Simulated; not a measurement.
**Single-point calculation, with input and output: N$_{2}$**

N$_{2}$, computed with RKS wB97M-V/def2-TZVPPD.

The input adds 6 ghost centres (basis functions without nuclei or electrons, not drawn) at the places of a partner molecule, so the energy is that in the basis of the pair. The geometry: rigid move from PBE0-D4/def2-TZVP.

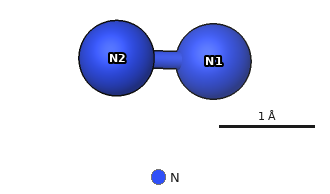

Fig. 1: The input geometry (ball-and-stick view, seen at a tilt; atoms are numbered from 1 in the order of the input). Bond lengths as drawn: N–N 1.09 Å.

The input
```yaml
crystal:
  periodic: [false, false, false]
  atoms:
    - {symbol: N, position_ang: [0.707455, -0.016447, 3.387040]}
    - {symbol: N, position_ang: [0.707597, -0.824162, 4.117905]}
basis:
  gaussian:
    orbitals: "def2-TZVPPD.json"
    ghost_atoms:
      - {symbol: C, position_ang: [-0.515851, 0.464270, -0.985738]}
      - {symbol: S, position_ang: [0.052842, -1.247051, -0.889159]}
      - {symbol: H, position_ang: [-0.245872, 1.023845, -0.091149]}
      - {symbol: H, position_ang: [-1.602805, 0.419341, -1.054952]}
      - {symbol: H, position_ang: [-0.132091, 0.961719, -1.875468]}
      - {symbol: H, position_ang: [1.366300, -0.982049, -0.818202]}
hamiltonian: {xc: {name: wB97M-V}}
```

Run on 4 threads of Intel Xeon @ 2.50GHz, 31 GiB of memory available, shared host.

Launch command:
```bash
dft run in.yaml --threads 4 --pin off --events-out ev --progress --plain --max-ram 9574MiB
```

What the program printed
```
Functional definition: wB97M-V
  name "wB97M-V"
  cite "Mardirossian & Head-Gordon, J. Chem. Phys. 144, 214110 (2016) doi:10.1063/1.4952647"
  cite "Becke, J. Chem. Phys. 107, 8554 (1997) doi:10.1063/1.475007"
  cite "Vydrov & Van Voorhis, J. Chem. Phys. 133, 244103 (2010) doi:10.1063/1.3521275"
  # Of w^i u^j: cxij and so on, Table III.
  parameter omega = 0.3/bohr
  parameter cx = 0.15
  parameter cx01 = 1.007
  parameter cx10 = 0.259
  parameter css00 = 0.443
  parameter css04 = -1.437
  parameter css10 = -4.535
  parameter css20 = -3.390
  parameter css43 = 4.278
  parameter cos00 = 1.000
  parameter cos10 = 1.358
  parameter cos20 = 2.924
  parameter cos21 = -8.812
  parameter cos60 = -1.390
  parameter cos61 = 9.142
  parameter b = 6.0
  parameter c = 0.01
  gx(w, u) = 1 - cx + cx01*u + cx10*w
  gss(w, u) = css00 + css04*u^4 + css10*w + css20*w^2 + css43*w^4*u^3
  gos(w, u) = cos00 + cos10*w + (cos20 + cos21*u)*w^2 + (cos60 + cos61*u)*w^6
  exchange = spin_sum(e_x_unif_sr(omega)*gx(b97_w, b97_u_x)) + cx*exact_x_sr(omega) + exact_x_lr(omega)
  correlation = spin_sum(e_c_pw_mod_same_spin*gss(b97_w, b97_u_same))
      + integral(e_c_pw_mod_opposite_spin*gos(b97_w_opposite, b97_u_opposite)) + vv10(b, c)
1037 factors; their error is unknown
283 factors; integrals over basis functions are off by at most 4.0e-5 eV
mean field evaluation 1: about -2980.6040 eV, gradient 1.6e1 eV
mean field evaluation 2: about -2980.9959 eV, gradient 6.7e0 eV
mean field evaluation 4: about -2981.0728 eV, gradient 8.8e-2 eV
mean field evaluation 8: about -2981.0782 eV, gradient 2.7e-3 eV
mean field -2981.07822184 eV, -109.5526040054 hartree, gradient 1.8e-5 eV, S^2 0.000000; 0 other end points of the search recorded, 0 dependent functions left out
reference -2981.07825610 eV, -109.5526052641 hartree; 7, 7 occupied and 223, 223 virtual orbitals, 1037 factors
Total energy: -2981.07825610 eV, -109.5526052641 hartree
```

Summary

| quantity | value |
| --- | --- |
| outcome | converged |
| total energy | −2981.0783 eV |
| SCF solution under orbital rotations | stable |
| wall time | 3.5 s (CPU time 12 s) |
| peak memory | 0.51 GiB |
